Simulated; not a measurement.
# GaN (P6_3mc): Ba_Ga, q = +1, part 2 of 2

How does the lattice of GaN (P6_3mc) respond to Ba_Ga at charge +1, and which states lie at the filling edge? The model is a cell of 72 host atoms with 1 Ga taken out and 1 Ba put in.

Plane-wave PAW DFT, r2SCAN; relaxation and single points of a defect supercell at fixed charge in a uniform background.

So far: Set-up; Relaxation, r2SCAN.

## 2. Relaxation, r2SCAN (continued)

Level of this step: plane-wave PAW DFT, r2SCAN; relaxation of all atoms of a defect supercell at fixed charge in a uniform background; PAW set soft_1.

Step by step:

| step | energy less that of the first step (eV) | largest force component (eV/Å) |
| --- | --- | --- |
| 1 | 0.0000 | 9.6386 |
| 2 | -5.7399 | 4.9080 |
| 3 | -8.2724 | 1.5360 |
| 4 | -8.6926 | 0.4077 |
| 5 | -8.7514 | 0.1892 |
| 6 | -8.7652 | 0.0792 |
| 7 | -8.7674 | 0.1251 |
| 8 | -8.7708 | 0.0368 |
| 9 | -8.7713 | 0.0193 |

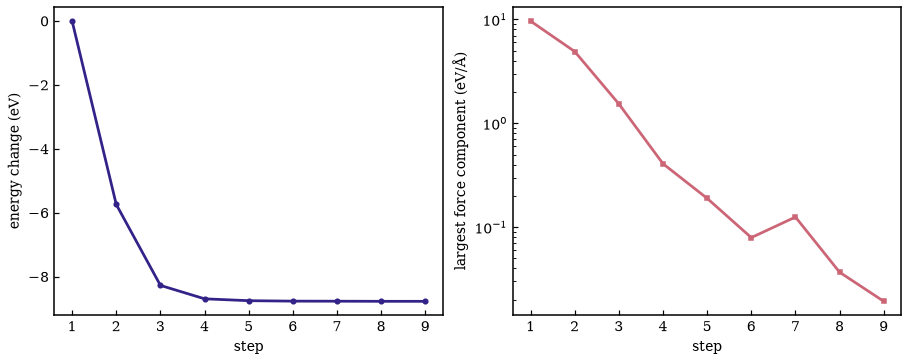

Energy and largest force along the relaxation.

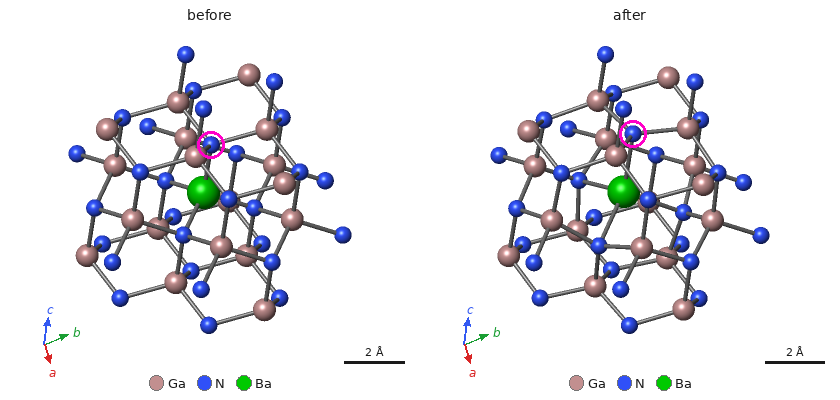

Before and after: the atoms that start within 5 Å of the centre. N40, which moves most, is ringed if it is among them.

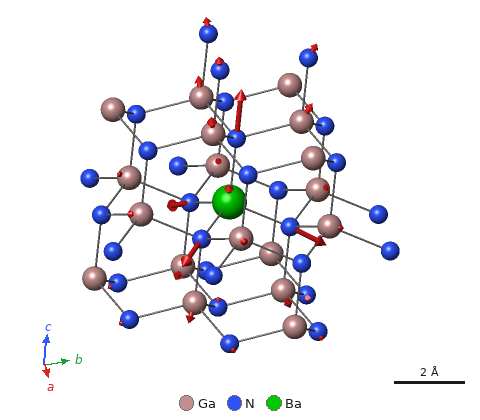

Displacements in the relaxation from the typed sites near the centre, exaggerated, the mean shift taken out; the longest in the cell stands for 0.53 Å.

The atoms that moved most (Å, from the sites as typed, ahead of the random displacement, the mean shift of all atoms taken out):

| atom | dx | dy | dz | length |
| --- | --- | --- | --- | --- |
| N40 | 0.001 | -0.002 | 0.530 | 0.530 |
| N35 | 0.369 | -0.213 | -0.176 | 0.461 |
| N43 | -0.014 | 0.376 | -0.170 | 0.413 |
| N11 | -0.327 | -0.172 | -0.166 | 0.405 |
| Ga37 | 0.051 | -0.030 | 0.134 | 0.146 |
| Ga33 | 0.058 | -0.033 | -0.123 | 0.140 |
| Ga13 | -0.050 | -0.028 | 0.127 | 0.140 |
| Ga45 | -0.002 | 0.055 | 0.128 | 0.139 |

The largest force component ends at 0.0193 eV/Å, within the tolerance of 0.02 eV/Å. The energy fell by 8.77 eV, counted from the randomly displaced start.

Neighbours of Ba34 at the end:

| atom | distance (Å) |
| --- | --- |
| N40 | 2.384 |
| N35 | 2.397 |
| N43 | 2.411 |
| N11 | 2.413 |
| Ga37 | 3.212 |
| Ga58 | 3.218 |
| Ga26 | 3.224 |
| Ga66 | 3.236 |
| Ga45 | 3.243 |
| Ga2 | 3.244 |
| Ga13 | 3.251 |
| Ga42 | 3.283 |
| N36 | 3.285 |
| Ga10 | 3.287 |

## 3. Single point on the relaxed structure

The relaxed structure is kept and the sampling changed to a 2×2×2 shifted mesh. This run also reports how far each state near the gap is spread, and the spin density at the nuclei.

The sampling is now a 2×2×2 shifted mesh.

Input file qp1_M2.point/input.yaml:

```yaml
crystal:
  checkpoint: "../qp1_M2.relax.run"
  host: checkpoint
total_charge: 1
basis:
  ecutwfc: 500
  xc_grid: 2
hamiltonian:
  xc: r2scan
  pseudopotentials: { kind: paw, paw: { folder: soft_1 } }
kpoints:
  mp_grid: { grid: [2, 2, 2], shift: [0.5, 0.5, 0.5] }
magnetization:
  spin_polarized: true
  initial_magnetization: 2
  spin_locking: { lock_magnetization: hard }
scf:
  occupations: { method: fermi_dirac, width: 0.01 }
  max_iter: 60
output:
  forces: true
  eigenvalues: true
  charged_corrections:
    epsilon: [5.83, 5.83, 6.02]
    static_epsilon: [10.1, 10.1, 11.19]
    defect_position: [0.444444, 0.555556, 0.499553]
  eigenstates: { localisation: true }
  populations: true
  efg: {}
checkpoint:
  read: "../qp1_M2.relax.run"
  write: "../qp1_M2.point.run"
  compress: false
  write_wavefunctions: false
  write_every: 100000
```

Command:

```bash
> dft run input.yaml --threads 4 --pin off --max-ram 15073MiB --backend cpu --events-out ev --progress --plain --runs-dir out
```

Numbers of over 12 decimals in the logs are rounded to 6 here.

What it wrote:

```text
[...]
crystal.checkpoint: the structure is that of <dir>, a `relax` run, at its step 9: its result, under r2scan at a charge of 1 e; 72 atoms read, 0 with a starting moment; crystal.structure_sha256 for this input is
Ba: output.efg is read without spin–orbit coupling, which moves field gradients at and beside such atoms by some per cent and up to a factor of two; PAW files take it under magnetization.noncollinear and magnetization.spin_orbit
[...]
Crystal: 72 atoms, lattice volume = 818.845 Å³
Basis set: ecut = 500 eV, 20899 PW (Γ), exchange–correlation on 144×144×160 points (8 copies of the dense FFT grid, shifted against one another)
Bands: 395, of which v1, the nominal top of the filled ones, is band 322 counted from 1 (321 counted from 0)
Symmetry: 1 space group operations
[...]
k-points: 4 of 8 (time reversal used)
[...]
Stability of the state it starts from, as read at its close in the collinear treatment: not read, because the mixer in use, unlike msr1, does not test its closes by its own steps (another_mixer); its run was given moments
Starting moments: Σ|m| = 2 μB on 72 of 72 sites; this step starts from the density that it was given
[...]
SCF iter  15: F=-152529.580270 eV  HF=-152529.580270 eV  |F-HF|=4.57e-9  |Δ(HF+E_count)|=   2.50e-9  Δρ=1.16e-6 (↑8.87e-7 ↓1.16e-6)  dr2=1.89e-8  dr2_τ=3.27e-10  dr2_m=1.68e-9  M=2.000 μB ∫|m|=2.318 μB  ethr=1.55e-11  ⟨swp⟩=3.0  Hψ=8340  notcnv=0
SCF 1 converged in 15 iterations: F = -152529.580270 eV  dr2 = 1.89e-8
[...]
this state was not tested for a lower state beside it, because the mixer in use, unlike msr1, does not test its closes by its own steps (another_mixer; see scf.mixing.algorithm and scf.lower_state_search)
SCF converged after 15 iterations
Magnetization: 2.0000 μB (323.0000 up, 321.0000 down)
Absolute magnetization: 2.3198 μB (∫|ρ↑−ρ↓|, with the PAW one-centre terms)
[...]
Per-site moments (μB) at R_I (Å): [(4.8669186136404654e-5, 0.797058), (0.00137969, 0.788588), (0.00278056, 0.799629), [... 69 left out ...]
Free energy (F): -152529.580270 eV
[...]
Internal energy: -152529.580264 eV  (E = F + TS)
E sigma→0 (E₀):  -152529.580267 eV
Entropy (-TS):   -0.000006 eV (-0.000 meV/atom)
Fermi energy:    10.077036 (↑ 11.336463, ↓ 10.077036) eV
[...]
--- Forces (eV/Å), atoms counted from 1 ---
  atom   1  Ga     0.00036195     0.00298163     0.00945696
  atom   2  Ga    -0.04562276    -0.00706450    -0.01934189
  [... 7 atoms left out ...]
  atom  10  Ga     0.01097052     0.00635798     0.04161922
  atom  11  N     -0.03482878    -0.22116710     0.07689014
  [... 22 atoms left out ...]
  atom  34  Ba    -0.02030916     0.02467045    -0.16292861
  atom  35  N      0.02128066    -0.01444617    -0.08862041
  atom  36  N     -0.04318232     0.02873954     0.00803607
  [... 3 atoms left out ...]
  atom  40  N     -0.07813569     0.04112634     0.07159945
  [... 1 atom left out ...]
  atom  42  Ga    -0.00780803    -0.01696508     0.04810717
  atom  43  N      0.17606327     0.14142472     0.07644273
  [... 22 atoms left out ...]
  atom  66  Ga    -0.02655478     0.03465215    -0.01884417
  [... 6 atoms left out ...]
  max |Σ_I F_I| component: 3.93e-3 eV/Å
--- PAW observables at the nuclei: V_zz in 10²¹ V/m², potentials from the cell's mean, atoms counted from 1 ---
  [... 2 lines on atoms farther from the defect left out ...]
  atom   2  Ga V_zz =    -3.006027   η = 0.1067   by run symmetry: allowed
            electrostatic potential = -4135.570175 V   contact ρ = 191345.437533 e/Å³   contact ρ_s (e/Å³): all electrons -0.526290, valence -0.518457
  [... 14 lines on atoms farther from the defect left out ...]
  atom  10  Ga V_zz =    -3.047812   η = 0.1683   by run symmetry: allowed
[...]
atom  11  N  V_zz =    -1.048605   η = 0.9615   by run symmetry: allowed
[...]
atom  34  Ba V_zz =    -4.789885   η = 0.0980   by run symmetry: allowed
[...]
atom  35  N  V_zz =    +1.922427   η = 0.3986   by run symmetry: allowed
[...]
atom  36  N  V_zz =    -0.685671   η = 0.0950   by run symmetry: allowed
[...]
atom  40  N  V_zz =    -3.656972   η = 0.0330   by run symmetry: allowed
[...]
atom  42  Ga V_zz =    -3.098947   η = 0.2160   by run symmetry: allowed
[...]
atom  43  N  V_zz =    +1.188099   η = 0.7543   by run symmetry: allowed
[...]
atom  66  Ga V_zz =    -3.090883   η = 0.1881   by run symmetry: allowed
[...]
F Makov-Payne    = n/a  (the rows are of the electrons' constant alone; dft place-levels tells what screens the charge)
[...]
--- Band table (eV; the first three rows and the last of 8) ---
[...]
[... further k-points left out ...]
--- Löwdin populations: 72 sites ---
  site symbol       q [e]    m [muB]
     0     Ga     12.1352    -0.0006
     1     Ga     12.1987    -0.0171
  [... 7 atoms left out ...]
     9     Ga     12.1936    -0.0166
    10      N      5.8515     0.4196
  [... 22 atoms left out ...]
    33     Ba      7.8394     0.0727
    34      N      5.8198     0.5123
    35      N      5.8068     0.0389
  [... 3 atoms left out ...]
    39      N      5.9260     0.2142
  [... 1 atom left out ...]
    41     Ga     12.1942    -0.0172
    42      N      5.8432     0.4419
  [... 22 atoms left out ...]
    65     Ga     12.1998    -0.0179
  [... 6 atoms left out ...]
  spilling = 0.002161 (of n_electrons = 644.000000)
```

Wall time 10 min (4 threads of Arm Neoverse V1, shared host); peak memory 8 GiB; 40 min of CPU time.

Under r2SCAN at a 2×2×2 shifted mesh the largest force component on this structure is 0.22 eV/Å, so it isn't at rest in these settings.

States next to the filling edge at the first k-point, on the run's own zero (eigenstates.tsv). The participation number counts the atoms that a state is spread over, of 72; bands count from 0.

| spin | band | energy (eV) | occupation | participation | largest share on | share |
| --- | --- | --- | --- | --- | --- | --- |
| down | 315 | 9.154 | 1.00 | 45.0 | N39 | 0.04 |
| down | 316 | 9.202 | 1.00 | 42.2 | N60 | 0.04 |
| down | 317 | 9.348 | 1.00 | 45.9 | N23 | 0.03 |
| down | 318 | 9.448 | 1.00 | 44.4 | N39 | 0.04 |
| down | 319 | 9.671 | 1.00 | 9.2 | N35 | 0.19 |
| down | 320 | 9.947 | 1.00 | 6.0 | N40 | 0.37 |
| down | 321 | 10.321 | 0.00 | 7.1 | N11 | 0.24 |
| down | 322 | 10.371 | 0.00 | 5.6 | N35 | 0.38 |
| down | 323 | 13.654 | 0.00 | 66.6 | N19 | 0.02 |
| down | 324 | 14.325 | 0.00 | 53.5 | N32 | 0.03 |
| down | 325 | 14.446 | 0.00 | 56.7 | N72 | 0.04 |
| up | 317 | 9.115 | 1.00 | 43.1 | N43 | 0.04 |
| up | 318 | 9.178 | 1.00 | 41.5 | N23 | 0.04 |
| up | 319 | 9.281 | 1.00 | 24.1 | N11 | 0.13 |
| up | 320 | 9.352 | 1.00 | 44.2 | N43 | 0.04 |
| up | 321 | 9.445 | 1.00 | 44.2 | N39 | 0.04 |
| up | 322 | 9.674 | 1.00 | 4.9 | N40 | 0.43 |
| up | 323 | 13.609 | 0.00 | 66.4 | N19 | 0.03 |
| up | 324 | 14.290 | 0.00 | 52.8 | Ba34 | 0.04 |
| up | 325 | 14.390 | 0.00 | 56.9 | N72 | 0.03 |
| up | 326 | 14.650 | 0.00 | 59.9 | Ba34 | 0.05 |
| up | 327 | 14.676 | 0.00 | 59.4 | Ba34 | 0.04 |

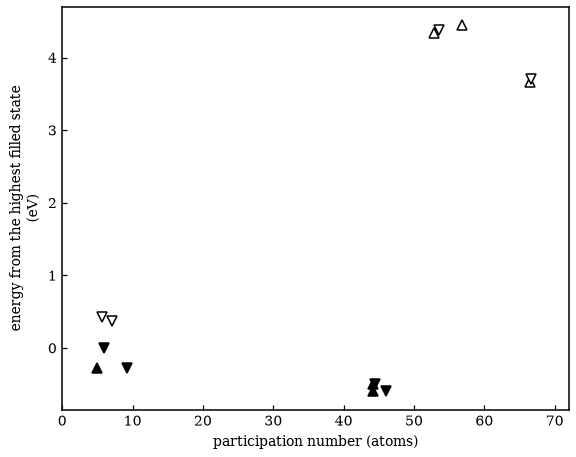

States next to the filling edge at the first k-point: energy against spread. Filled marks are occupied, open marks empty; triangles up and down are the spins.

Under r2SCAN at the first k-point of a 2×2×2 shifted mesh, the highest filled state is spin down, spread over 6 of 72 atoms, and the lowest empty one, 0.37 eV above it, is spin down, spread over 7 of 72 atoms.

Valence electrons by atom (Löwdin), nearest atoms first, with the excess over far atoms of the same element, which can also hold differences between inequivalent host sites (the log counts sites from 0):

| atom | distance from the centre (Å) | electrons | excess |
| --- | --- | --- | --- |
| Ba34 | 0.11 | 7.839 | - |
| N11 | 2.35 | 5.851 | 0.041 |
| N43 | 2.36 | 5.843 | 0.033 |
| N35 | 2.41 | 5.820 | 0.010 |
| N40 | 2.48 | 5.926 | 0.116 |
| N36 | 3.19 | 5.807 | -0.004 |
| Ga2 | 3.24 | 12.199 | 0.065 |
| Ga66 | 3.24 | 12.200 | 0.066 |

The largest moments in the atoms' spheres: N35 0.37, N43 0.32, N11 0.30, N40 0.16, N59 0.09, N27 0.09 μB.

Contact couplings A = (2/3) μ0 ge μB gN μN ρs / (2S h), for each element's most abundant magnetic isotope:

| atom | isotope | distance from the centre (Å) | contact spin density (e/Å³) | A (MHz) |
| --- | --- | --- | --- | --- |
| Ga58 | 69Ga | 3.26 | -0.561 | -44.7 |
| Ga26 | 69Ga | 3.26 | -0.551 | -43.9 |
| Ga66 | 69Ga | 3.24 | -0.543 | -43.3 |
| Ga42 | 69Ga | 3.24 | -0.533 | -42.5 |
| Ga2 | 69Ga | 3.24 | -0.526 | -42.0 |
| Ga10 | 69Ga | 3.24 | -0.524 | -41.8 |
| Ga41 | 69Ga | 3.30 | -0.335 | -26.7 |
| Ga33 | 69Ga | 3.32 | -0.327 | -26.0 |
| Ga9 | 69Ga | 3.30 | -0.324 | -25.8 |
| Ga50 | 69Ga | 5.51 | -0.251 | -20.0 |

From the caveats of place-levels on the r2SCAN run of this state at a 2×2×2 shifted mesh, each cut to its opening words:

- charge +1 (2 μB): it parts from the run at its places by a charge that spreads by about 1.5 Å along one vector (1.4 Å or more is wide), by its potential at epsilon [5.83, 5.83, [...]
- charge +1 (2 μB): its alignment with the host at atomic sites is doubtful: the mean over the far sites moves by -0.0553 eV from their farther parts to their nearer, more than [...]
- charge +1 (2 μB): its displacements don't fall off away from the defect: farther atoms stand 0.029 Å off the host's places
- charge +1 (2 μB): flagged: stability check not made

## 4. Summary of results

* charge: +1
* total moment: 2.00 μB, locked in the input
* energy gained in the first finished relaxation of this state as set up: 8.77 eV, from the randomly displaced start
* largest displacement from the ideal sites: 0.53 Å
* neighbours of Ba34: N 2.38, N 2.40, N 2.41, N 2.41, Ga 3.21, Ga 3.22, Ga 3.22, Ga 3.24, Ga 3.24, Ga 3.24, Ga 3.25 Å
* correction by place-levels, image charge and alignment (r2SCAN): 0.45 eV
* move of Ba34 off its site: 0.11 Å
* highest filled state at the first k-point: spin down, spread over 6 of 72 atoms
* lowest empty state at the first k-point: 0.37 eV above it, spin down, spread over 7 of 72 atoms
* largest moment in an atom's sphere: 0.37 μB on N35

In words: At charge +1 the cell relaxes by 8.77 eV from its start (a figure that depends in part on that start) in its first finished relaxation; after the last one (r2SCAN) atoms stand up to 0.53 Å from the ideal sites; at the first k-point the highest filled state is spread over 6 of 72 atoms and the lowest empty one lies 0.37 eV above it. place-levels (r2SCAN) holds charge +1 at 2 μB (lowest) and 0 μB (0.33 eV over the lowest), and puts (+1/0) at 0.27 eV above the valence top, with a gap of 2.35 eV. The energy fell by 8.771 eV from the randomly displaced start; against the sites as typed, N40 ends farthest off, by 0.53 Å, once the mean shift is taken out. Against a neutral run at the same places, place-levels reads the difference in charge as wide (1.52 Å where it is widest against the cell, wide from 1.43 Å); the carrier so read can be that of either run. What this leaves open: r2SCAN makes the gap too small and tends to spread out bound carriers; spin–orbit coupling, which can matter with heavy atoms, is left out; force components of up to 0.22 eV/Å remain in a run at the final settings.

[Logs are printed without paths, hosts, clocks, repeated set-up lines and the standing remarks that a program may print on its own settings, such as how far it seeks lower states.]

[Hosts, paths, dates, database ids (printed as entryN), source tags and the programs' standing remarks are cut or masked in the printed files.]

[A defect's name tells the site on which it was built; relaxed atoms can leave that site.]

[For some hosts the program warned that the k-mesh of the response run may be too coarse for force constants and the static dielectric constant; such warnings are not shown here.]
